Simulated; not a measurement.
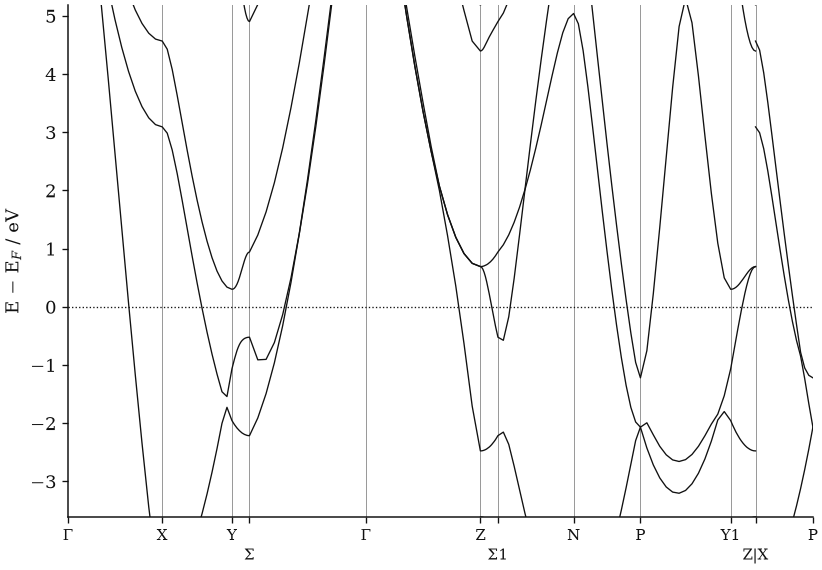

Band structure. Energies are counted from the Fermi level.

### Which system does the plot belong to?
A. CsCl-type YAu, space group Pm-3m (No. 221), 2 atoms in the cell (cubic a = 3.559 Å); PBEsol
B. CdI2-type MnPt₂, space group P-3m1, 3 atoms in the cell (a = 2.858 Å, c = 6.533 Å (hexagonal axes)); r2SCAN
C. WB, space group Cmcm (No. 63), 4 atoms in the primitive cell (a = 4.53 Å, b = 4.53 Å, c = 3.10 Å, α = 90.00°, β = 90.00°, γ = 139.11°); PBEsol
D. Ge, space group I4/mmm (No. 139), 1 atom in the primitive cell (a = 3.217 Å, c = 3.746 Å (tetragonal axes)); PBEsol

D. A metal: 3 bands cross the Fermi level along this path. Bands cross the Fermi level on Γ–X, X–Y, Σ–Γ, Γ–Z, Z–Σ1, Σ1–N, N–P, P–Y1, Y1–Z and X–P, and not on Y–Σ. At Y1 the nearest levels lie 1.07 eV below and 0.30 eV above the Fermi level. A body-centred tetragonal lattice: the path Γ–X–Y–Σ–Γ–Z–Σ1–N–P–Y1–Z|X–P runs through the special points of its Brillouin zone.

Computed with an electronic-structure code: PBEsol, built-in PAW, no spin polarisation, no spin-orbit coupling, 12×12×12 k mesh, 420 eV cutoff, Fermi-Dirac smearing of 0.05 eV.

The PAW data sets were made with another functional. The cell was built by a generator and needn't be a form met in nature. In reduced coordinates of the cell that was run, X is (0, 0, 0.5), Y is (−0.369, 0.369, 0.5), Σ is (−0.434, 0.434, 0.434), Z is (0.5, 0.5, −0.5), Σ1 is (0.434, 0.566, −0.434), N is (0, 0.5, 0), P is (0.25, 0.25, 0.25) and Y1 is (0.5, 0.5, −0.369).

Wall times: PBEsol band structure (3 runs), 1 to 14 s each on 1 to 2 threads; r2SCAN band structure (3 atoms), 59 s on 4 threads. They ran on Arm Neoverse V2 or Intel Xeon at 2.3 GHz. Launch command of the longest: `dft run input.yaml --threads 4 --pin off --max-ram 12288MiB --backend cpu --events-out ev --progress --plain --runs-dir out`. Each time covers all that its run computed. The hosts were shared, and the program was a development build.
